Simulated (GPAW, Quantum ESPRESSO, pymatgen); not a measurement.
**YRh2: is the PBEsol cell converged?**

A determination of YRh2 (Zeitschrift fuer Metallkunde 64 197 1973; from the Crystallography Open Database) has the symmetry Fd-3m by its coordinates and, in the standard setting, a = 7.4980 Å; the temperature isn't stated. Of 2 other database entries left by a screen for date, conditions and known doubts (one for each paper, copies merged, outliers from papers on other subjects dropped), 1 agrees within 0.3 % on the edges; their volumes differ by -1.6 to -0.4 %. The calculations give a static lattice, without the thermal and zero-point expansion that the measured cell holds, so a cell somewhat smaller than measured can be the better one. The base settings aren't converged: a higher cutoff moves the PBEsol volume by +0.5 %. Before PBEsol is judged against this, how far do numerical settings move its result?

Method: plane-wave DFT, scalar-relativistic, without spin-orbit coupling; levels PBEsol, program as each step says, in Quantum ESPRESSO 7.5.

## Step 1: The starting structure

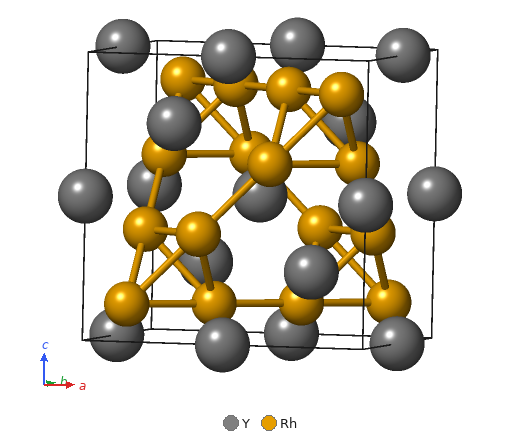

The cell as given, slightly off an axis (yttrium grey, rhodium orange). This picture shows the conventional cell, with its axes. Some periodic images of atoms are drawn too.

## Step 2: PBEsol, the base run (Quantum ESPRESSO, GBRV 1.5 ultrasoft)

PBEsol is the base level; it sets the cell against which the other runs are read. The cutoff is 544 eV.

Input file pw.in:

```
&control
  calculation = 'vc-relax'
  pseudo_dir = './'
  outdir = './tmp'
  disk_io = 'none'
  tstress = .true.
  tprnfor = .true.
  forc_conv_thr = 3.89e-04
  etot_conv_thr = 1.0e-4
  nstep = 60
/
&system
  ibrav = 0
  nat = 6
  ntyp = 2
  ecutwfc = 40
  ecutrho = 240
  occupations = 'smearing'
  smearing = 'fd'
  degauss = 0.00367
/
&electrons
  conv_thr = 3.0e-08
  mixing_beta = 0.4
  electron_maxstep = 120
/
&ions
/
&cell
  press_conv_thr = 0.15
/
ATOMIC_SPECIES
  Y 88.906 y_pbesol_v1.4.uspp.F.UPF
  Rh 102.906 rh_pbesol_v1.4.uspp.F.UPF
CELL_PARAMETERS angstrom
  0.00000000 3.74900000 3.74900000
  3.74900000 0.00000000 3.74900000
  3.74900000 3.74900000 0.00000000
ATOMIC_POSITIONS crystal
  Y 0.00000000 0.00000000 0.00000000
  Y 0.25000000 0.25000000 0.25000000
  Rh 0.62500000 0.62500000 0.62500000
  Rh 0.12500000 0.62500000 0.62500000
  Rh 0.62500000 0.62500000 0.12500000
  Rh 0.62500000 0.12500000 0.62500000
K_POINTS automatic
  8 8 8 0 0 0
```

On the command line:

```
OMP_NUM_THREADS=1 mpirun -n 4 pw.x -nk 4 -in pw.in > pw.x.log
```

Log:

```text
Program PWSCF v.7.5 starts

     This program is part of the open-source Quantum ESPRESSO suite
     for quantum simulation of materials; please cite
         "P. Giannozzi et al., J. Phys.:Condens. Matter 21 395502 (2009);
         "P. Giannozzi et al., J. Phys.:Condens. Matter 29 465901 (2017);
         "P. Giannozzi et al., J. Chem. Phys. 152 154105 (2020);
          URL
     in publications or presentations arising from this work. More details at

     Parallel version (MPI & OpenMP), running on       4 processor cores
     Number of MPI processes:                 4
     Threads/MPI process:                     1

     MPI processes distributed on     1 nodes
     197995 MiB available memory on the printing compute node when the environment starts

     Current dimensions of program PWSCF are:
     Max number of different atomic species (ntypx) = 10
     Max number of k-points (npk) =  40000
     Max angular momentum in pseudopotentials (lmaxx) =  4
     Message from routine setup:
     using ibrav=0 with symmetry is DISCOURAGED, use correct ibrav instead

     K-points division:     npool     =       4
     Subspace diagonalization in iterative solution of the eigenvalue problem:
     a serial algorithm will be used

     G-vector sticks info
     --------------------
     sticks:   dense  smooth     PW     G-vecs:    dense   smooth      PW
     Sum        1663    1111    313                44735    24309    3839

     Using Slab Decomposition

     bravais-lattice index     =            0
     lattice parameter (alat)  =      10.0191  a.u.
     unit-cell volume          =     711.1692 (a.u.)^3
     number of atoms/cell      =            6
     number of atomic types    =            2
     number of electrons       =        82.00
     number of Kohn-Sham states=           49
     kinetic-energy cutoff     =      40.0000  Ry
     charge density cutoff     =     240.0000  Ry
     scf convergence threshold =      3.0E-08
     mixing beta               =       0.4000
     number of iterations used =            8  plain     mixing
     energy convergence thresh.=      1.0E-04
     force convergence thresh. =      3.9E-04
     press convergence thresh. =      1.5E-01
     Exchange-correlation= SLA  PW   PSX  PSC
                           (   1   4  10   8   0   0   0)
     nstep                     =           60

     celldm(1)=  10.019114  celldm(2)=   0.000000  celldm(3)=   0.000000
     celldm(4)=   0.000000  celldm(5)=   0.000000  celldm(6)=   0.000000

     crystal axes: (cart. coord. in units of alat)
               a(1) = (   0.000000   0.707107   0.707107 )
               a(2) = (   0.707107   0.000000   0.707107 )
               a(3) = (   0.707107   0.707107   0.000000 )

     reciprocal axes: (cart. coord. in units 2 pi/alat)
               b(1) = ( -0.707107  0.707107  0.707107 )
               b(2) = (  0.707107 -0.707107  0.707107 )
               b(3) = (  0.707107  0.707107 -0.707107 )

     PseudoPot. # 1 for Y  read from file:
     ./y_pbesol_v1.4.uspp.F.UPF
     Pseudo is Ultrasoft + core correction, Zval = 11.0
     Generated by new atomic code, or converted to UPF format
     Using radial grid of  885 points,  6 beta functions with:
                l(1) =   0
                l(2) =   0
                l(3) =   1
                l(4) =   1
                l(5) =   2
                l(6) =   2
     Q(r) pseudized with  8 coefficients,  rinner =    1.200   1.200   1.200
                                                       1.200   1.200

     PseudoPot. # 2 for Rh read from file:
     ./rh_pbesol_v1.4.uspp.F.UPF
     Pseudo is Ultrasoft + core correction, Zval = 15.0
     Generated by new atomic code, or converted to UPF format
     Using radial grid of  969 points,  7 beta functions with:
                l(1) =   0
                l(2) =   0
                l(3) =   1
                l(4) =   1
[...]
Q(r) pseudized with  8 coefficients,  rinner =    1.200   1.200   1.200
                                                       1.200   1.200

     atomic species   valence    mass     pseudopotential
     Y                11.00    88.90600     Y ( 1.00)
     Rh               15.00   102.90600     Rh( 1.00)

     48 Sym. Ops., with inversion, found (24 have fractional translation)

   Cartesian axes

     site n.     atom                  positions (alat units)
         1        Y      tau(   1) = (   0.0000000   0.0000000   0.0000000  )
         2        Y      tau(   2) = (   0.3535534   0.3535534   0.3535534  )
         3        Rh     tau(   3) = (   0.8838835   0.8838835   0.8838835  )
         4        Rh     tau(   4) = (   0.8838835   0.5303301   0.5303301  )
         5        Rh     tau(   5) = (   0.5303301   0.5303301   0.8838835  )
         6        Rh     tau(   6) = (   0.5303301   0.8838835   0.5303301  )

     number of k points=    29  Fermi-Dirac smearing, width (Ry)=  0.0037
     [... k-point list left out ...]

     Dense  grid:    44735 G-vectors     FFT dimensions: (  60,  60,  60)

     Smooth grid:    24309 G-vectors     FFT dimensions: (  48,  48,  48)

     Estimated max dynamical RAM per process >     120.13 MB

     Estimated total dynamical RAM >     447.74 MB

[...]
b(2) = (  0.713162 -0.713162  0.713162 )
               b(3) = (  0.713162  0.713162 -0.713162 )

     PseudoPot. # 1 for Y  read from file:
     ./y_pbesol_v1.4.uspp.F.UPF
     Pseudo is Ultrasoft + core correction, Zval = 11.0
     Generated by new atomic code, or converted to UPF format
     Using radial grid of  885 points,  6 beta functions with:
[...]
Q(r) pseudized with  8 coefficients,  rinner =    1.200   1.200   1.200
                                                       1.200   1.200

     PseudoPot. # 2 for Rh read from file:
     ./rh_pbesol_v1.4.uspp.F.UPF
     Pseudo is Ultrasoft + core correction, Zval = 15.0
     Generated by new atomic code, or converted to UPF format
     Using radial grid of  969 points,  7 beta functions with:
[...]
l(3) =   1
                l(4) =   1
                l(5) =   2
                l(6) =   2
                l(7) =   2
     Q(r) pseudized with  8 coefficients,  rinner =    1.200   1.200   1.200
                                                       1.200   1.200

     atomic species   valence    mass     pseudopotential
     Y                11.00    88.90600     Y ( 1.00)
     Rh               15.00   102.90600     Rh( 1.00)

     48 Sym. Ops., with inversion, found (24 have fractional translation)

   Cartesian axes

     site n.     atom                  positions (alat units)
         1        Y      tau(   1) = (   0.0000000  -0.0000000  -0.0000000  )
         2        Y      tau(   2) = (   0.3505514   0.3505514   0.3505514  )
         3        Rh     tau(   3) = (   0.8763785   0.8763785   0.8763785  )
         4        Rh     tau(   4) = (   0.8763785   0.5258271   0.5258271  )
         5        Rh     tau(   5) = (   0.5258271   0.5258271   0.8763785  )
         6        Rh     tau(   6) = (   0.5258271   0.8763785   0.5258271  )

     number of k points=    29  Fermi-Dirac smearing, width (Ry)=  0.0037
     [... k-point list left out ...]

     Dense  grid:    43599 G-vectors     FFT dimensions: (  60,  60,  60)

     Smooth grid:    23505 G-vectors     FFT dimensions: (  40,  40,  40)

     Estimated max dynamical RAM per process >     118.30 MB

     Estimated total dynamical RAM >     441.28 MB

     Initial potential from superposition of free atoms

     starting charge      79.9914, renormalised to      82.0000

[...]
Starting wfcs are   74 randomized atomic wfcs

[...]
per-process dynamical memory:    78.6 Mb

     Self-consistent Calculation

[...]
c_bands:  1 eigenvalues not converged
[...]
total energy              =    -870.27452367 Ry
[...]
iteration #  9     ecut=    40.00 Ry     beta= 0.40
     Davidson diagonalization with overlap
     ethr =  8.86E-08,  avg # of iterations =  1.2

[...]
total cpu time spent up to now is      412.9 secs

     total energy              =    -870.27453049 Ry
     estimated scf accuracy    <       0.00000220 Ry

     iteration # 10     ecut=    40.00 Ry     beta= 0.40
     Davidson diagonalization with overlap
     ethr =  2.68E-09,  avg # of iterations =  4.5

[...]
total cpu time spent up to now is      420.2 secs

     total energy              =    -870.27453131 Ry
     estimated scf accuracy    <       0.00000002 Ry

     iteration # 11     ecut=    40.00 Ry     beta= 0.40
     Davidson diagonalization with overlap
     ethr =  2.60E-11,  avg # of iterations =  5.0

     negative rho (up, down):  2.297E-01 0.000E+00

     total cpu time spent up to now is      428.8 secs

     total energy              =    -870.27453133 Ry
     estimated scf accuracy    <       0.00000003 Ry

     iteration # 12     ecut=    40.00 Ry     beta= 0.40
     Davidson diagonalization with overlap
     ethr =  2.60E-11,  avg # of iterations =  1.0

     negative rho (up, down):  2.297E-01 0.000E+00

     total cpu time spent up to now is      433.9 secs

     total energy              =    -870.27453133 Ry
     estimated scf accuracy    <          4.3E-09 Ry

     iteration # 13     ecut=    40.00 Ry     beta= 0.40
     Davidson diagonalization with overlap
     ethr =  5.23E-12,  avg # of iterations =  2.4

     negative rho (up, down):  2.297E-01 0.000E+00

     total cpu time spent up to now is      439.7 secs

     End of self-consistent calculation
     [... eigenvalues left out ...]
     the Fermi energy is    17.5458 ev

!    total energy              =    -870.27453133 Ry
     estimated scf accuracy    <          1.6E-10 Ry
     smearing contrib. (-TS)   =      -0.00152463 Ry
     internal energy E=F+TS    =    -870.27300671 Ry

     The total energy is F=E-TS. E is the sum of the following terms:
     one-electron contribution =    -200.89592396 Ry
     hartree contribution      =     159.69597252 Ry
     xc contribution           =    -173.91549699 Ry
     ewald contribution        =    -655.15755827 Ry

     convergence has been achieved in  13 iterations

     negative rho (up, down):  2.297E-01 0.000E+00

     Forces acting on atoms (cartesian axes, Ry/au):

[...]
atom    2 type  1   force =    -0.00000000    0.00000000    0.00000000
     atom    3 type  2   force =     0.00000000   -0.00000000    0.00000000
     atom    4 type  2   force =     0.00000000   -0.00000000    0.00000000
     atom    5 type  2   force =     0.00000000   -0.00000000    0.00000000
     atom    6 type  2   force =    -0.00000000    0.00000000    0.00000000

     Total force =     0.000000     Total SCF correction =     0.000000

     Computing stress (Cartesian axis) and pressure

     negative rho (up, down):  2.297E-01 0.000E+00
          total   stress  (Ry/bohr**3)                   (kbar)     P=       -3.45
  -0.00002347  -0.00000000   0.00000000           -3.45       -0.00        0.00
  -0.00000000  -0.00002347  -0.00000000           -0.00       -3.45       -0.00
   0.00000000  -0.00000000  -0.00002347            0.00       -0.00       -3.45

     Message from routine punch:
     Nothing written, as per user request (disk_io='none')

     [... timings left out ...]
=------------------------------------------------------------------------------=
   JOB DONE.
=------------------------------------------------------------------------------=
```

Wall time 7.4 min (4 MPI ranks of AMD EPYC 7571, shared host); peak memory 0.73 GiB; 30 min of CPU time.

The steps of the relaxation:

```tsv
step	energy less that of the first step (eV)	largest force (eV/Å)	volume (Å³)
1	0.0000	0.0000	105.38
2	-0.0388	0.0000	102.92
3	-0.0390	0.0000	102.70
4	-0.0390	0.0000	102.72
5	-0.0225	0.0000	102.72
```

```tsv
conventional cell, symmetrised	before	after	change
a (Å)	7.498	7.434	-0.8 %
b (Å)	7.498	7.434	-0.8 %
c (Å)	7.498	7.434	-0.8 %
volume (Å³/atom)	17.56	17.12	-2.5 %
```

The relaxed structure:

```
Y Rh
1.0
     0.00000    3.71717    3.71717
     3.71717    0.00000    3.71717
     3.71717    3.71717    0.00000
Y Rh
2 4
Direct
  0.00000 0.00000 0.00000
  0.25000 0.25000 0.25000
  0.62500 0.62500 0.62500
  0.12500 0.62500 0.62500
  0.62500 0.62500 0.12500
  0.62500 0.12500 0.62500
```

Quantum ESPRESSO ends a cell relaxation with one calculation on a basis chosen anew, whose energy isn't comparable with those of the walk. The program keeps the symmetry of the start, so no distortion to lower symmetry was tested.

Conventional cell: a = 7.4343 Å (-0.85 %); volume 17.120 Å³ an atom.

The last calculation, on a fresh basis, leaves -0.35 GPa. That residue limits the comparison, and a cutoff test may show a larger error.

PBEsol: volume error -2.5 %.

## Step 3: PBEsol, k-mesh 4×4×4

This run takes the base input with another k-mesh, to see whether the cell has converged in Brillouin-zone sampling.

Edit pw.in of step 2 so:

```diff
@@ -46,2 +46,2 @@
 K_POINTS automatic
-  8 8 8 0 0 0
+  4 4 4 0 0 0
```

Log:

```text
[banner, memory and clock lines left out]
Program PWSCF v.7.5 starts

          URL

     Message from routine setup:
     using ibrav=0 with symmetry is DISCOURAGED, use correct ibrav instead

     G-vector sticks info

     bravais-lattice index     =            0
     lattice parameter (alat)  =      10.0191  a.u.
     unit-cell volume          =     711.1692 (a.u.)^3
     number of atoms/cell      =            6
[...]
Computing stress (Cartesian axis) and pressure

     negative rho (up, down):  2.303E-01 0.000E+00
          total   stress  (Ry/bohr**3)                   (kbar)     P=       -3.79
[...]
-0.00000000  -0.00002579  -0.00000000           -0.00       -3.79       -0.00
  -0.00000000  -0.00000000  -0.00002579           -0.00       -0.00       -3.79

     Message from routine punch:
     Nothing written, as per user request (disk_io='none')

     [... timings left out ...]
[key lines of the parts left out:]
!    total energy              =    -870.26603296 Ry
the Fermi energy is    17.4222 ev
convergence has been achieved in  13 iterations
```

It took 2.6 min on 4 MPI ranks; peak memory 0.67 GiB; 10 min of CPU time.

Conventional cell: a = 7.4379 Å (-0.80 %); volume 17.145 Å³ an atom.

The last calculation, on a fresh basis, leaves -0.38 GPa. That residue limits the comparison, and a cutoff test may show a larger error.

PBEsol, k-mesh 4×4×4: volume error -2.4 %, against -2.5 % for PBEsol; the edges move by 0.05 % at most.

## Step 4: PBEsol, cutoff 735 eV

This run takes the base input with another plane-wave cutoff, for wavefunctions and density alike. Stress converges more slowly with the basis than energy does, so cells feel a low cutoff first.

Edit pw.in of step 3 so:

```diff
@@ -15,4 +15,4 @@
   ntyp = 2
-  ecutwfc = 40
-  ecutrho = 240
+  ecutwfc = 54
+  ecutrho = 324
   occupations = 'smearing'
@@ -46,2 +46,2 @@
 K_POINTS automatic
-  4 4 4 0 0 0
+  8 8 8 0 0 0
```

Log:

```text
[banner, memory and clock lines left out]
Program PWSCF v.7.5 starts

          URL

     Message from routine setup:
     using ibrav=0 with symmetry is DISCOURAGED, use correct ibrav instead

     G-vector sticks info

     bravais-lattice index     =            0
     lattice parameter (alat)  =      10.0191  a.u.
     unit-cell volume          =     711.1692 (a.u.)^3
     number of atoms/cell      =            6
[...]
Computing stress (Cartesian axis) and pressure

     negative rho (up, down):  2.297E-01 0.000E+00
          total   stress  (Ry/bohr**3)                   (kbar)     P=       -0.00
[...]
0.00000000  -0.00000002  -0.00000000            0.00       -0.00       -0.00
   0.00000000  -0.00000000  -0.00000002            0.00       -0.00       -0.00

     Message from routine punch:
     Nothing written, as per user request (disk_io='none')

     [... timings left out ...]
[key lines of the parts left out:]
!    total energy              =    -870.27872907 Ry
the Fermi energy is    17.4467 ev
convergence has been achieved in  13 iterations
```

It took 12 min on 4 MPI ranks; peak memory 0.83 GiB; 48 min of CPU time.

Conventional cell: a = 7.4458 Å (-0.70 %); volume 17.200 Å³ an atom.

PBEsol, cutoff 735 eV: volume error -2.1 %, against -2.5 % for PBEsol; the edges move by 0.15 % at most.

## Step 5: PBEsol, k-mesh 6×6×6

This run takes the base input with another k-mesh, to see whether the cell has converged in Brillouin-zone sampling.

Edit pw.in of step 4 so:

```diff
@@ -15,4 +15,4 @@
   ntyp = 2
-  ecutwfc = 54
-  ecutrho = 324
+  ecutwfc = 40
+  ecutrho = 240
   occupations = 'smearing'
@@ -46,2 +46,2 @@
 K_POINTS automatic
-  8 8 8 0 0 0
+  6 6 6 0 0 0
```

Log:

```text
[banner, memory and clock lines left out]
Program PWSCF v.7.5 starts

          URL

     Message from routine setup:
     using ibrav=0 with symmetry is DISCOURAGED, use correct ibrav instead

     G-vector sticks info

     bravais-lattice index     =            0
     lattice parameter (alat)  =      10.0191  a.u.
     unit-cell volume          =     711.1692 (a.u.)^3
     number of atoms/cell      =            6
[...]
Computing stress (Cartesian axis) and pressure

     negative rho (up, down):  2.294E-01 0.000E+00
          total   stress  (Ry/bohr**3)                   (kbar)     P=       -3.67
[...]
0.00000000  -0.00002496   0.00000000            0.00       -3.67        0.00
   0.00000000   0.00000000  -0.00002496            0.00        0.00       -3.67

     Message from routine punch:
     Nothing written, as per user request (disk_io='none')

     [... timings left out ...]
[key lines of the parts left out:]
!    total energy              =    -870.27508669 Ry
the Fermi energy is    17.5719 ev
convergence has been achieved in  13 iterations
```

Wall time 3.5 min (4 MPI ranks); peak memory 0.7 GiB.

Conventional cell: a = 7.4343 Å (-0.85 %); volume 17.120 Å³ an atom.

The last calculation, on a fresh basis, leaves -0.37 GPa. That residue limits the comparison, and a cutoff test may show a larger error.

PBEsol, k-mesh 6×6×6: volume error -2.5 %, against -2.5 % for PBEsol; the edges move by 0.00 % at most.

[end of part 1 of 2]

[Logs are printed without paths, hosts, clocks, repeated set-up lines and the standing remarks that a program may print on its own settings, such as how far it seeks lower states.]

[Hosts, paths, dates, database ids (printed as entryN), source tags and the programs' standing remarks are cut or masked in the printed files.]

[Quantum ESPRESSO's closing line is left out.]
